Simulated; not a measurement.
**The substitutional impurity Cl_N in GaN (P6_3mc) at charge +1**

Aim: the structure, spin and electronic states of Cl_N in GaN (P6_3mc) with charge +1. The model is a cell of 72 host atoms with 1 N taken out and 1 Cl put in.

Method: plane-wave PAW DFT, r2SCAN; relaxation and single points of a defect supercell at fixed charge in a uniform background.

## Step 1: The starting structure

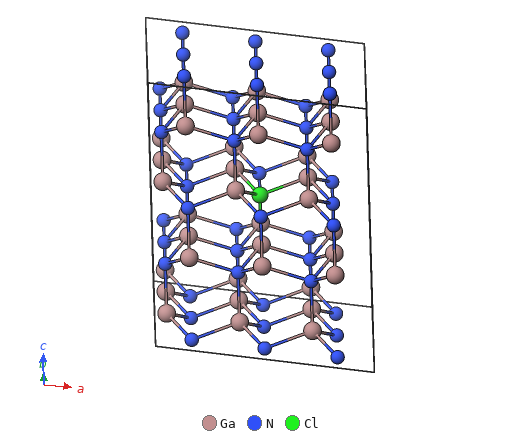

Start, viewed slightly off an axis; gallium pink, nitrogen blue, chlorine green. Some periodic images of atoms are drawn too.

The cell holds 72 atoms: 36 Ga, 35 N and 1 Cl. Its edges and angles: a = 9.550 Å, b = 9.550 Å, c = 10.368 Å, α = 90.0°, β = 90.0°, γ = 120.0°. It derives from GaN (space group P6_3mc). Nearest the centre at fractional (0.556, 0.444, 0.438): Cl35 at 0.00 Å, Ga26 at 1.95 Å, Ga58 at 1.95 Å, Ga34 at 1.95 Å, Ga33 at 1.95 Å, N28 at 3.18 Å, N32 at 3.18 Å, N60 at 3.18 Å. The cell carries charge +1.

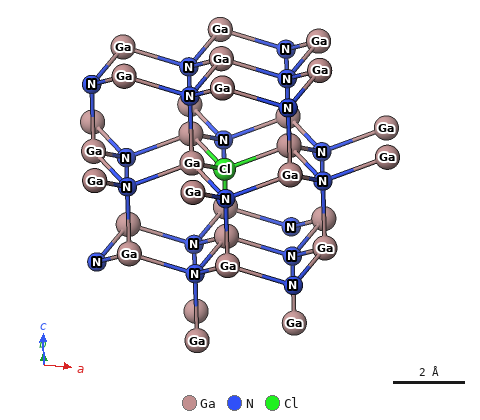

The atoms within 5 Å of the centre.

As a file:

```xyz
72
Lattice="9.5498 0.0000 0.0000 -4.7749 8.2704 0.0000 0.0000 0.0000 10.3677" Properties=species:S:1:pos:R:3 pbc="T T T"
Ga    1.5916    0.9189    2.5873
Ga    0.0000    1.8379    5.1792
N     1.5916    0.9189    4.5405
N     0.0000    1.8379    1.9486
Ga    1.5916    0.9189    7.7711
Ga    0.0000    1.8379   10.3630
N     1.5916    0.9189    9.7243
N     0.0000    1.8379    7.1324
Ga    0.0000    3.6757    2.5873
Ga   -1.5916    4.5947    5.1792
N     0.0000    3.6757    4.5405
N    -1.5916    4.5947    1.9486
Ga    0.0000    3.6757    7.7711
Ga   -1.5916    4.5947   10.3630
N     0.0000    3.6757    9.7243
N    -1.5916    4.5947    7.1324
Ga   -1.5916    6.4325    2.5873
Ga   -3.1833    7.3515    5.1792
N    -1.5916    6.4325    4.5405
N    -3.1833    7.3515    1.9486
Ga   -1.5916    6.4325    7.7711
Ga   -3.1833    7.3515   10.3630
N    -1.5916    6.4325    9.7243
N    -3.1833    7.3515    7.1324
Ga    4.7749    0.9189    2.5873
Ga    3.1833    1.8379    5.1792
N     4.7749    0.9189    4.5405
N     3.1833    1.8379    1.9486
Ga    4.7749    0.9189    7.7711
Ga    3.1833    1.8379   10.3630
N     4.7749    0.9189    9.7243
N     3.1833    1.8379    7.1324
Ga    3.1833    3.6757    2.5873
Ga    1.5916    4.5947    5.1792
Cl    3.1833    3.6757    4.5405
N     1.5916    4.5947    1.9486
Ga    3.1833    3.6757    7.7711
Ga    1.5916    4.5947   10.3630
N     3.1833    3.6757    9.7243
N     1.5916    4.5947    7.1324
Ga    1.5916    6.4325    2.5873
Ga    0.0000    7.3515    5.1792
N     1.5916    6.4325    4.5405
N     0.0000    7.3515    1.9486
Ga    1.5916    6.4325    7.7711
Ga    0.0000    7.3515   10.3630
N     1.5916    6.4325    9.7243
N     0.0000    7.3515    7.1324
Ga    7.9582    0.9189    2.5873
Ga    6.3665    1.8379    5.1792
N     7.9582    0.9189    4.5405
N     6.3665    1.8379    1.9486
Ga    7.9582    0.9189    7.7711
Ga    6.3665    1.8379   10.3630
N     7.9582    0.9189    9.7243
N     6.3665    1.8379    7.1324
Ga    6.3665    3.6757    2.5873
Ga    4.7749    4.5947    5.1792
N     6.3665    3.6757    4.5405
N     4.7749    4.5947    1.9486
Ga    6.3665    3.6757    7.7711
Ga    4.7749    4.5947   10.3630
N     6.3665    3.6757    9.7243
N     4.7749    4.5947    7.1324
Ga    4.7749    6.4325    2.5873
Ga    3.1833    7.3515    5.1792
N     4.7749    6.4325    4.5405
N     3.1833    7.3515    1.9486
Ga    4.7749    6.4325    7.7711
Ga    3.1833    7.3515   10.3630
N     4.7749    6.4325    9.7243
N     3.1833    7.3515    7.1324
```

Known beforehand: the electronic dielectric constant, (5.83, 5.83, 6.02), and the static one, (10.10, 10.10, 11.19), computed on the host (DFPT, PBEsol, on the r2SCAN cell), and a cell off the functional's own equilibrium shifts the ionic part.

The cell's shortest repeat is 9.5 Å.

Spin is on, and the cell's moment is fixed at 1 μB.

## Step 2: Relaxation, r2SCAN

Each atom starts 0.05 Å or so off its site in a random direction: a symmetric start keeps its symmetry, and would miss off-centre moves and Jahn–Teller distortions. Forces are taken at one point at (¼, ¼, ¼). The cell holds 1 electron fewer than the neutral one, with a uniform background that keeps it neutral on the whole. The electron count is odd, so at least one spin is unpaired; this run locks the moment at 1 μB.

Input file qp1_M1.relax/input.yaml:

```yaml
crystal:
  lattice:
    - [3.18327254, 0.0, 0.0]
    - [-1.59163627, 2.75679489, 0.0]
    - [0.0, 0.0, 5.18383161]
  atoms:
    - { symbol: Ga, position: [0.66666667, 0.33333333, 0.49910624] }
    - { symbol: Ga, position: [0.33333333, 0.66666667, 0.99910624] }
    - { symbol: "N", position: [0.66666667, 0.33333333, 0.87589376] }
    - { symbol: "N", position: [0.33333333, 0.66666667, 0.37589376] }
  supercell: [3, 3, 2]
  defects: [{ substitution: { at: 34, symbol: Cl } }]
total_charge: 1
basis:
  ecutwfc: 500
  xc_grid: 2
hamiltonian:
  xc: r2scan
  pseudopotentials: { kind: paw, paw: { folder: soft_1 } }
kpoints:
  mp_grid: { grid: [1, 1, 1], shift: [0.25, 0.25, 0.25] }
magnetization:
  spin_polarized: true
  initial_magnetization: 1
  spin_locking: { lock_magnetization: hard }
scf:
  occupations: { method: fixed }
  max_iter: 60
output:
  forces: true
  charged_corrections: { epsilon: [5.83, 5.83, 6.02], static_epsilon: [10.1, 10.1, 11.19] }
relax:
  f_tol: 0.02
  max_steps: 80
  random_displacement: { amplitude: 0.05, seed: 6348 }
checkpoint:
  write: "../qp1_M1.relax.run"
  compress: false
  write_wavefunctions: true
  write_every: 100000
```

Started as:

```console
dft run input.yaml --threads 4 --pin off --max-ram 15073MiB --backend cpu --events-out ev --progress --plain --runs-dir out
```

Numbers of over 12 decimals in the logs are rounded to 6 here.

Log:

```text
[... repeated set-up lines and file paths are left out, and long positions are rounded to six places ...]
Warning: This run holds its total moment fixed (magnetization.spin_locking.lock_magnetization: hard) and mixes its density by anderson or broyden (scf.mixing.algorithm, typed or taken by auto). [...]
Engine: dft, x86_64-unknown-linux-gnu
Pseudopotentials: kind: paw
Pseudopotential: Ga, paw, valence charge 13, recommended cutoff 500 eV (meta_gga), soft_1/Ga.paw
Pseudopotential: N, paw, valence charge 5, recommended cutoff 500 eV (meta_gga), soft_1/N.paw
Pseudopotential: Cl, paw, valence charge 7, recommended cutoff 500 eV (meta_gga), soft_1/Cl.paw
Functional definition: r2SCAN
  parameter k0 = 0.174
  parameter k1 = 0.065
  parameter a1 = 4.9479
  exchange = r2scan_x(k0 = k0, k1 = k1, a1 = a1)
  correlation = r2scan_c
Crystal: 72 atoms, lattice volume = 818.845 Å³
Basis set: ecut = 500 eV, 20899 PW (Γ), exchange–correlation on 144×144×160 points (8 copies of the dense FFT grid, shifted against one another)
Bands: 397, of which v1, the nominal top of the filled ones, is band 325 counted from 1 (324 counted from 0)
Symmetry: 1 space group operations
k-points: 1
Non-local potential: Ga, projectors of the file, l = 0: 2, l = 1: 2, l = 2: 3, l = 3: 1
Non-local potential: N, projectors of the file, l = 0: 2, l = 1: 2, l = 2: 1
Non-local potential: Cl, projectors of the file, l = 0: 2, l = 1: 2, l = 2: 1
PAW form: soft (Blöchl's): semilocal exchange-correlation on the pseudo side does not see the compensation charge
PAW frozen core: Ga, regenerated for the run's functional (the file was generated under x = pbe(κ = 0.804, μ = 0.219515), c = pbe(β = 0.066725))
PAW frozen core: N, regenerated for the run's functional (the file was generated under x = pbe(κ = 0.804, μ = 0.219515), c = pbe(β = 0.066725))
PAW frozen core: Cl, regenerated for the run's functional (the file was generated under x = pbe(κ = 0.804, μ = 0.219515), c = pbe(β = 0.066725))
PAW one-centre angular grid: Ga, 590 points (default); XC on 160 Gauss nodes
PAW one-centre angular grid: N, 302 points (default); XC on 160 Gauss nodes
PAW one-centre angular grid: Cl, 302 points (default); XC on 160 Gauss nodes
Initial density: superposition of atomic densities (chi_scale 0.1, normalization cell, long waves kept (reshape's long-wave potential 0.13 eV rms))
Starting moments: Σ|m| = 1 μB on 72 of 72 sites
Initial wavefunctions: pseudopotential atomic-orbital guess
Functional: x = r2scan, c = r2scan; τ floored in thin density (d = 2e-4 eV/Å³)
SCF iter   1: F=—  HF=-151073.774040 eV  |F-HF|=—  |Δ(HF+E_count)|=         —  Δρ=6.20e-2 (↑6.02e-2 ↓6.20e-2)  dr2=1.13e2  dr2_τ=2.62e0  dr2_m=2.08e-2  M=1.000 μB ∫|m|=1.037 μB  β_m=1.20  ethr=3.10e-3  ⟨swp⟩=4.0  Hψ=2110  notcnv=0  defer=138
preconditioner: auto → Resta (q_TF=auto, 2.625 Å⁻¹)  ε∞=4.3  [insulator: Δε(μ)=0.746 eV  Ē_g=18.088 eV  n_scr=236 (ndim 8)  ℏωp=33.1 eV  f_vac=0.000  ε∞_Penn≈4.3]
spin=Collinear: Resta preconditioning applied to the charge; magnetization (m = ρ↑ − ρ↓) channel mixes plain (no charge-response kernel on spin).
SCF iter   2: F=—  HF=-151054.204630 eV  |F-HF|=—  |Δ(HF+E_count)|=    1.96e1  Δρ=3.86e-2 (↑3.86e-2 ↓3.82e-2)  dr2=4.13e1  dr2_τ=1.46e-1  dr2_m=8.55e-4  M=1.000 μB ∫|m|=1.093 μB  β_m=1.20  ethr=3.10e-3  ⟨swp⟩=3.0  Hψ=1526  notcnv=0  defer=134  κ⁻¹=1.0e0(r=1)
SCF iter   3: F=—  HF=-151048.884087 eV  |F-HF|=—  |Δ(HF+E_count)|=    5.32e0  Δρ=1.69e-2 (↑1.67e-2 ↓1.69e-2)  dr2=5.47e0  dr2_τ=3.50e-2  dr2_m=3.58e-3  M=1.000 μB ∫|m|=1.131 μB  β_m=1.20  ethr=3.10e-3  ⟨swp⟩=5.0  Hψ=1687  notcnv=0  defer=138  κ⁻¹=7.1e-2(r=2)
SCF iter   4: F=—  HF=-151048.655215 eV  |F-HF|=—  |Δ(HF+E_count)|=   2.29e-1  Δρ=1.08e-2 (↑1.08e-2 ↓9.77e-3)  dr2=2.14e0  dr2_τ=2.05e-2  dr2_m=1.66e-2  M=1.000 μB ∫|m|=1.157 μB  β_m=1.20  ethr=8.43e-4  ⟨swp⟩=3.5  Hψ=901  notcnv=0  defer=138  κ⁻¹=1.4e-2(r=3)
SCF iter   5: F=—  HF=-151048.533433 eV  |F-HF|=—  |Δ(HF+E_count)|=   1.22e-1  Δρ=5.55e-3 (↑5.37e-3 ↓5.55e-3)  dr2=7.89e-1  dr2_τ=4.73e-3  dr2_m=5.44e-3  M=1.000 μB ∫|m|=1.157 μB  β_m=1.20  ethr=3.30e-4  ⟨swp⟩=3.5  Hψ=1533  notcnv=0  defer=141  κ⁻¹=5.9e-3(r=4)
SCF iter   6: F=—  HF=-151048.541989 eV  |F-HF|=—  |Δ(HF+E_count)|=   8.56e-3  Δρ=2.38e-3 (↑2.38e-3 ↓2.11e-3)  dr2=1.65e-1  dr2_τ=6.85e-4  dr2_m=4.46e-3  M=1.000 μB ∫|m|=1.137 μB  β_m=1.20  ethr=1.22e-4  ⟨swp⟩=4.0  Hψ=1324  notcnv=0  defer=141  κ⁻¹=1.2e-3(r=5)
SCF iter   7: F=—  HF=-151048.564269 eV  |F-HF|=—  |Δ(HF+E_count)|=   2.23e-2  Δρ=1.74e-3 (↑1.74e-3 ↓1.60e-3)  dr2=9.19e-2  dr2_τ=3.57e-4  dr2_m=9.05e-4  M=1.000 μB ∫|m|=1.128 μB  β_m=1.20  ethr=2.55e-5  ⟨swp⟩=4.0  Hψ=1326  notcnv=0  defer=141  κ⁻¹=3.4e-4(r=6)
SCF iter   8: F=—  HF=-151048.578272 eV  |F-HF|=—  |Δ(HF+E_count)|=   1.40e-2  Δρ=1.01e-3 (↑1.01e-3 ↓1.01e-3)  dr2=3.20e-2  dr2_τ=1.53e-4  dr2_m=8.32e-4  M=1.000 μB ∫|m|=1.130 μB  β_m=1.20  ethr=1.42e-5  ⟨swp⟩=4.0  Hψ=1434  notcnv=0  defer=141  κ⁻¹=1.4e-4(r=7)
SCF iter   9: F=—  HF=-151048.584319 eV  |F-HF|=—  |Δ(HF+E_count)|=   6.05e-3  Δρ=8.95e-4 (↑8.95e-4 ↓6.80e-4)  dr2=2.15e-2  dr2_τ=8.28e-5  dr2_m=6.00e-4  M=1.000 μB ∫|m|=1.128 μB  β_m=1.20  ethr=4.92e-6  ⟨swp⟩=4.0  Hψ=1539  notcnv=0  defer=141  κ⁻¹=5.1e-5(r=8)
SCF iter  10: F=—  HF=-151048.584398 eV  |F-HF|=—  |Δ(HF+E_count)|=   7.90e-5  Δρ=7.00e-4 (↑7.00e-4 ↓6.24e-4)  dr2=1.21e-2  dr2_τ=3.59e-5  dr2_m=7.92e-5  M=1.000 μB ∫|m|=1.127 μB  β_m=1.20  ethr=3.32e-6  ⟨swp⟩=3.5  Hψ=1537  notcnv=0  defer=141  κ⁻¹=2.8e-5(r=8)
SCF iter  11: F=—  HF=-151048.585131 eV  |F-HF|=—  |Δ(HF+E_count)|=   7.33e-4  Δρ=3.91e-4 (↑3.91e-4 ↓3.04e-4)  dr2=4.05e-3  dr2_τ=3.16e-5  dr2_m=2.87e-4  M=1.000 μB ∫|m|=1.129 μB  β_m=1.20  ethr=1.86e-6  ⟨swp⟩=4.0  Hψ=1540  notcnv=0  defer=141  κ⁻¹=9.3e-5(r=8)
SCF iter  12: F=—  HF=-151048.586015 eV  |F-HF|=—  |Δ(HF+E_count)|=   8.84e-4  Δρ=2.02e-4 (↑2.02e-4 ↓1.41e-4)  dr2=1.07e-3  dr2_τ=1.04e-5  dr2_m=9.64e-5  M=1.000 μB ∫|m|=1.128 μB  β_m=1.20  ethr=6.25e-7  ⟨swp⟩=3.0  Hψ=1664  notcnv=0  defer=141  κ⁻¹=2.8e-4(r=8)
SCF iter  13: F=—  HF=-151048.586481 eV  |F-HF|=—  |Δ(HF+E_count)|=   4.67e-4  Δρ=1.66e-4 (↑1.66e-4 ↓6.79e-5)  dr2=3.90e-4  dr2_τ=3.83e-6  dr2_m=4.89e-5  M=1.000 μB ∫|m|=1.127 μB  β_m=1.20  ethr=1.64e-7  ⟨swp⟩=3.5  Hψ=1541  notcnv=0  defer=141  κ⁻¹=2.0e-4(r=8)
SCF iter  14: F=—  HF=-151048.586583 eV  |F-HF|=—  |Δ(HF+E_count)|=   1.02e-4  Δρ=1.52e-4 (↑1.52e-4 ↓5.93e-5)  dr2=3.55e-4  dr2_τ=2.76e-6  dr2_m=3.49e-5  M=1.000 μB ∫|m|=1.127 μB  β_m=1.20  ethr=6.02e-8  ⟨swp⟩=2.5  Hψ=1414  notcnv=0  defer=141  κ⁻¹=7.5e-5(r=8)
[...]
SCF iter   2: F=—  HF=-151057.529408 eV  |F-HF|=—  |Δ(HF+E_count)|=   3.97e-4  Δρ=1.53e-4 (↑1.53e-4 ↓1.50e-4)  dr2=2.59e-4  dr2_τ=5.17e-7  dr2_m=1.44e-7  M=1.000 μB ∫|m|=1.119 μB  β_m=1.20  ethr=9.16e-8  ⟨swp⟩=2.0  Hψ=1487  notcnv=0  defer=141  κ⁻¹=1.0e0(r=1)
SCF iter   3: F=—  HF=-151057.529375 eV  |F-HF|=—  |Δ(HF+E_count)|=   3.32e-5  Δρ=8.01e-5 (↑7.72e-5 ↓8.01e-5)  dr2=7.20e-5  dr2_τ=2.53e-7  dr2_m=7.49e-8  M=1.000 μB ∫|m|=1.119 μB  β_m=1.20  ethr=3.99e-8  ⟨swp⟩=2.0  Hψ=962  notcnv=0  defer=136  κ⁻¹=1.2e-1(r=2)
SCF iter   4: F=—  HF=-151057.529901 eV  |F-HF|=—  |Δ(HF+E_count)|=   5.26e-4  Δρ=1.43e-5 (↑1.39e-5 ↓1.43e-5)  dr2=5.69e-6  dr2_τ=2.76e-8  dr2_m=3.22e-8  M=1.000 μB ∫|m|=1.119 μB  β_m=1.20  ethr=1.11e-8  ⟨swp⟩=2.0  Hψ=1299  notcnv=0  defer=136  κ⁻¹=2.7e-3(r=3)
SCF iter   5: F=—  HF=-151057.529904 eV  |F-HF|=—  |Δ(HF+E_count)|=   2.92e-6  Δρ=9.14e-6 (↑9.14e-6 ↓8.57e-6)  dr2=2.26e-6  dr2_τ=9.38e-9  dr2_m=1.60e-8  M=1.000 μB ∫|m|=1.119 μB  β_m=1.20  ethr=8.77e-10  ⟨swp⟩=2.0  Hψ=1086  notcnv=0  defer=136  κ⁻¹=1.5e-3(r=4)
SCF iter   6: F=—  HF=-151057.529905 eV  |F-HF|=—  |Δ(HF+E_count)|=   1.27e-6  Δρ=4.28e-6 (↑4.19e-6 ↓4.28e-6)  dr2=5.38e-7  dr2_τ=2.61e-9  dr2_m=7.64e-9  M=1.000 μB ∫|m|=1.119 μB  β_m=1.20  ethr=3.48e-10  ⟨swp⟩=2.0  Hψ=1301  notcnv=0  defer=136  κ⁻¹=4.0e-4(r=5)
SCF iter   7: F=—  HF=-151057.529905 eV  |F-HF|=—  |Δ(HF+E_count)|=   9.11e-9  Δρ=1.73e-6 (↑1.73e-6 ↓1.64e-6)  dr2=8.05e-8  dr2_τ=4.23e-10  dr2_m=1.80e-9  M=1.000 μB ∫|m|=1.119 μB  β_m=1.20  ethr=1.54e-11  ⟨swp⟩=2.0  Hψ=2359  notcnv=0  κ⁻¹=1.3e-4(r=6)
SCF iter   8: F=-151057.529905 eV  HF=-151057.529905 eV  |F-HF|=3.91e-8  |Δ(HF+E_count)|=   8.12e-9  Δρ=7.52e-7 (↑7.52e-7 ↓7.40e-7)  dr2=1.53e-8  dr2_τ=7.79e-11  dr2_m=1.34e-10  M=1.000 μB ∫|m|=1.119 μB  ethr=1.24e-11  ⟨swp⟩=3.0  Hψ=2092  notcnv=0
SCF 11 converged in 8 iterations: F = -151057.529905 eV  dr2 = 1.53e-8
relax step  11: F+E_penalty+E_count = -151057.52990530 eV  Δ(F+E_penalty+E_count) = -2.356e-4 eV  max|allowed force component| = 1.178e-2 eV/Å  Δτ_max = 0.0027 Å  (8 SCF iters, accepted)
NSCF: frozen V_eff on 1 k-points
the band table was solved once a step of the walk had ended and its energy, with any forces and stress, was formed, with the checks that follow a solve (3019 applications of the Hamiltonian). They found nothing against the state; [...]
iter 1 solved again at ethr=2.37e-12 eV; its pass at ethr=3.10e-3 eV (dr2=1.54e-8 eV) is discarded
SCF iter   1: F=—  HF=-151057.529905 eV  |F-HF|=—  |Δ(HF+E_count)|=         —  Δρ=7.52e-7 (↑7.52e-7 ↓7.40e-7)  dr2=1.53e-8  dr2_τ=7.78e-11  dr2_m=1.33e-10  M=1.000 μB ∫|m|=1.119 μB  β_m=1.20  ethr=2.37e-12  ⟨swp⟩=2.0  Hψ=2808  notcnv=0
SCF iter   2: F=-151057.529905 eV  HF=-151057.529905 eV  |F-HF|=2.21e-8  |Δ(HF+E_count)|=   2.22e-8  Δρ=5.82e-7 (↑5.61e-7 ↓5.82e-7)  dr2=8.61e-9  dr2_τ=3.98e-11  dr2_m=1.01e-11  M=1.000 μB ∫|m|=1.119 μB  ethr=2.36e-12  ⟨swp⟩=2.0  Hψ=1451  notcnv=0
SCF 12 converged in 2 iterations: F = -151057.529905 eV  dr2 = 8.61e-9
NSCF: frozen V_eff on 1 k-points
the band table was solved once a step of the walk had ended and its energy, with any forces and stress, was formed, with the checks that follow a solve (2255 applications of the Hamiltonian). They found nothing against the state; [...]
SCF converged after 2 iterations
Stability not checked: this state was not tested for a lower state beside it, because the mixer in use, unlike msr1, does not test its closes by its own steps (another_mixer; see scf.mixing.algorithm and scf.lower_state_search)
Magnetization: 1.0000 μB (325.0000 up, 324.0000 down)
Absolute magnetization: 1.0867 μB (∫|ρ↑−ρ↓|, with the PAW one-centre terms)
Spin contamination: 0.0005 ħ² per cell (⟨S²⟩ above its minimum at these occupations)
Per-site moments (μB) at R_I (Å): [(0.00185212, 0.798149), (0.00260773, 0.798406), (0.016925, 0.777001), [... 69 left out ...]
Free energy (F): -151057.529905 eV
Harris-Foulkes:  -151057.529905 eV  (|F-HF|=2.21e-8)
Internal energy: -151057.529905 eV  (E = F + TS)
E sigma→0 (E₀):  -151057.529905 eV
Fermi energy:    13.325718 (↑ 13.325718, ↓ 9.302439) eV
--- Per-component energies (eV) ---
  E_band       = -466.015905
  E_kinetic    = 8689.356715
  E_local      = -51229.889553  (includes V_loc(G=0)·N_el)
  E_nonlocal   = -1916.556542
  E_hartree    = 32520.120027
  E_xc         = -4216.387320
  E_vxc        = -5085.948866  (∫ρ·V_xc dr)
  E_paw        = -77618.657999  (= ΣΔE_a)
  E_vpaw       = -16239.368739  (= ΣTr[D̂ρ^β])
  E_aug_tail   = 0.000968  (compensation charges beyond the density's cutoff)
  E_vtau       = 276.150374  (kinetic-family band-sum trace: ∫τ·v_τ [+ j·A + Jᵃ·Aᵃ] dr)
  E_ewald      = -57260.834675
  E_core_change = -24.681527  (= ΣΔE_core)
  E_smearing   = -0.000000  (= −TS)
  E_closure    = 0.000000  (closes the sum)
  E_deformation_potential = 18.227849  (in the stress; not in F)
  Σ components = -151057.529905   (vs F -151057.529905, Δ=0.00e0)
--- Forces (eV/Å), atoms counted from 1 ---
  atom   1  Ga    -0.00075303     0.00099794     0.00000275
  atom   2  Ga    -0.00133750     0.00029036     0.00055141
  [... 23 atoms left out ...]
  atom  26  Ga     0.00018986     0.00210791    -0.00155774
  [... 1 atom left out ...]
  atom  28  N      0.00003056    -0.00374899     0.00165090
  [... 3 atoms left out ...]
  atom  32  N     -0.00022140    -0.00370967    -0.00019068
  atom  33  Ga     0.00051899    -0.00041181    -0.01174905
  atom  34  Ga     0.00456339    -0.00226898    -0.00279457
  atom  35  Cl    -0.00115011     0.00084742     0.00102102
  atom  36  N     -0.00562810     0.00327494     0.00338030
  [... 21 atoms left out ...]
  atom  58  Ga    -0.00124458    -0.00331949    -0.00229781
  [... 1 atom left out ...]
  atom  60  N      0.00462096     0.00223168     0.00301230
  [... 3 atoms left out ...]
  atom  64  N      0.00335179     0.00214248    -0.00136598
  [... 8 atoms left out ...]
  max |Σ_I F_I| component: 4.06e-3 eV/Å
--- Charged-cell corrections in eV (Makov–Payne, q = +1.000 e, ε = [10.100, 10.100, 11.190]) ---
  F (periodic)     = -151057.529905  (uncorrected; the corrections below are reported, never added to it)
  E_corr1          = +0.209877  (monopole, q²α_M/2ε̄L, of the cell on which ε is isotropic)
  F Makov-Payne    = -151057.320028  (F + E_corr1; no measured alignment; for a localised charge, not one spread in a band: unchecked)
  no potential alignment in this run, which stands beside a crystal: run the host's input off dft write-host-input, and read the two finished runs by dft place-levels (neither reads a slab, a wire or a sheet, whose cell leaves a vacuum)
--- Band table (eV) ---
  k-point 0 ↑: bands = ["-8.6848", "-7.0674", "-6.9063", "-6.8788", [... 389 left out ...] "18.7178", "18.7985", "18.9449", "19.0269"]
  k-point 0 ↓: bands = ["-8.6788", "-7.0416", "-6.8811", "-6.8529", [... 389 left out ...] "18.7600", "18.8380", "18.9772", "19.0617"]
--- Relaxed structure (11 steps of the walk, 9 accepted, 0 SCFs on fresh bases) ---
  F+E_penalty+E_count = -151057.52990530 eV   max|allowed force component| = 1.178e-2 eV/Å
  atoms:
    - { symbol: Ga, position: [0.221031, 0.110192, 0.247950] }
    - { symbol: Ga, position: [0.109057, 0.221229, 0.501537] }
    [... 23 atoms left out ...]
    - { symbol: Ga, position: [0.422001, 0.178464, 0.513797] }
    [... 1 atom left out ...]
    - { symbol: N, position: [0.442080, 0.217606, 0.184099] }
    [... 3 atoms left out ...]
    - { symbol: N, position: [0.442957, 0.219733, 0.693200] }
    - { symbol: Ga, position: [0.555730, 0.444196, 0.203214] }
    - { symbol: Ga, position: [0.421520, 0.577901, 0.513939] }
    - { symbol: Cl, position: [0.555883, 0.444493, 0.434943] }
    - { symbol: N, position: [0.442449, 0.557530, 0.184023] }
    [... 21 atoms left out ...]
    - { symbol: Ga, position: [0.822214, 0.578043, 0.513839] }
    [... 1 atom left out ...]
    - { symbol: N, position: [0.782365, 0.557865, 0.183953] }
    [... 3 atoms left out ...]
    - { symbol: N, position: [0.779922, 0.556601, 0.693063] }
    [... 8 atoms left out ...]
```

It took 7.3 min on 4 threads of Intel Xeon 6975P-C (Granite Rapids), shared host; peak memory 5 GiB; 28 min of CPU time.

[end of part 1 of 2]

[Logs are printed without paths, hosts, clocks, repeated set-up lines and the standing remarks that a program may print on its own settings, such as how far it seeks lower states.]

[Hosts, paths, dates, database ids (printed as entryN), source tags and the programs' standing remarks are cut or masked in the printed files.]

[A defect's name tells the site on which it was built; relaxed atoms can leave that site.]

[For some hosts the program warned that the k-mesh of the response run may be too coarse for force constants and the static dielectric constant; such warnings are not shown here.]
